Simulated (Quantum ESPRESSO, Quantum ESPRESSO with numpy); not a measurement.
# MgO (Periclase): gap against imposed strain, fitted and tested on a withheld row

The database entry behind the starting cell differs from later determinations by our own check (about 0.1 % long), so it need not match the best structure at ambient conditions.

System: MgO (Periclase), 1 Mg and 1 O in the cell. From the study “MgO (Periclase) under biaxial strain, [001] free”.

Method: DFT PBE, scalar-relativistic, plane waves, SSSP efficiency pseudopotentials (Quantum ESPRESSO 7.5). Settings shared by all rows: cutoff 60 Ry, 8×8×8 k-mesh. Under compression the gap changes by +101 meV for each per cent of compression (line through 5 points, worst residual 0 meV). Under tension the gap changes by -139 meV for each per cent of tension (line through 5 points, worst residual 0 meV). The strain splits the valence top: the next level lies 35 meV below it at -1 % and 38 meV below it at +1 %. Without spin–orbit coupling, spacings that are not well above its splitting, and the hole masses, are not those of the real crystal. Semilocal functionals usually give gaps that are too small, and light masses that are too light along with them.

In-plane strain imposed, axis [001] free.

The table, with one value held back:

```tsv
imposed strain	gap (eV)
-0.02	4.6921
-0.015	4.6419
-0.01	4.5913
-0.005	4.5406
0	?
0.005	4.4201
0.01	4.3507
0.015	4.2808
0.02	4.2103
```

Choose a law, fit it, and give the withheld gap (imposed strain = 0).

**Law.** Strain of this kind splits degenerate edges, and another branch bounds the gap on each side of zero, so two straight lines meet in a kink at x = 0, where x is the imposed strain. In symbols, E_g = c0 + c1 min(x, 0) + c2 max(x, 0), with gap in eV.

**Fit.** Least squares on 8 rows gives c0 = 4.49025, c1 = -10.0987 and c2 = -13.9827.

```tsv
imposed strain	computed	fit	computed − fit
-0.02	4.6921	4.69222	-0.00012
-0.015	4.6419	4.64173	0.00017
-0.01	4.5913	4.59124	0.00006
-0.005	4.5406	4.54074	-0.00014
0.005	4.4201	4.42034	-0.00024
0.01	4.3507	4.35042	0.00028
0.015	4.2808	4.28051	0.00029
0.02	4.2103	4.21060	-0.00030
```

The gap moves by 101 meV for each per cent of compression and by -140 meV for each per cent of tension.

**Prediction.** At imposed strain = 0 the law predicts 4.49025 eV. The computed value is 4.4893 eV, 0.00095 below the prediction (under 0.1 % of it). The row lies between fitted rows, so this is an interpolation. The miss is 4.4 times the rms residual of the fit, 0.00022.

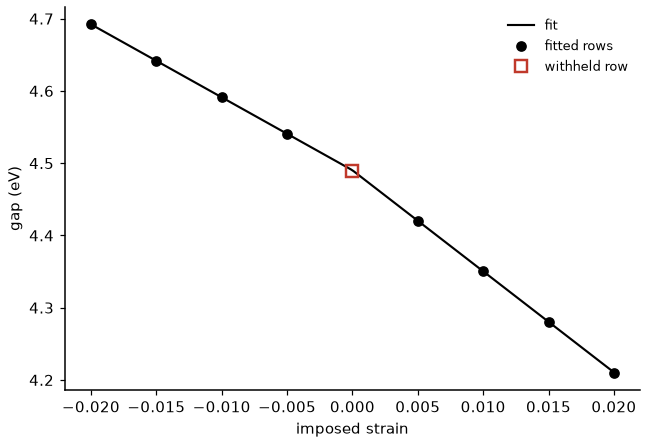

The rows, the fitted law and the withheld row.

Measured cost of this study's runs, whether or not they are used above (Quantum ESPRESSO's pw.x, PBE, MgO, 2 atoms, cutoff 60 Ry), all on 4 MPI ranks of Arm Neoverse V1, shared host:

| run | k-mesh | dense mesh | runs | wall time |
| --- | --- | --- | --- | --- |
| SCF | 8×8×8 | – | 22 | 2.5 to 4.1 s each |
| cell relaxation | 8×8×8 | – | 1 | 9.9 s |
| states at fixed density | 16×16×16 | 16×16×16 | 1 | 12 s |
| bands at fixed density | – | – | 18 | 4.3 to 8.8 s each |
| states at fixed density | 12×12×12 | 12×12×12 | 8 | 13 to 14 s each |

Each time is that of one step. Some steps read the files of earlier runs, which need not all be listed here.

[Launcher and loader lines and one remark on files are left out of these logs.]

[Logs are printed without paths, hosts, clocks, repeated set-up lines and the standing remarks that a program may print on its own settings, such as how far it seeks lower states.]

[Hosts, paths, dates, database ids (printed as entryN), source tags and the programs' standing remarks are cut or masked in the printed files.]
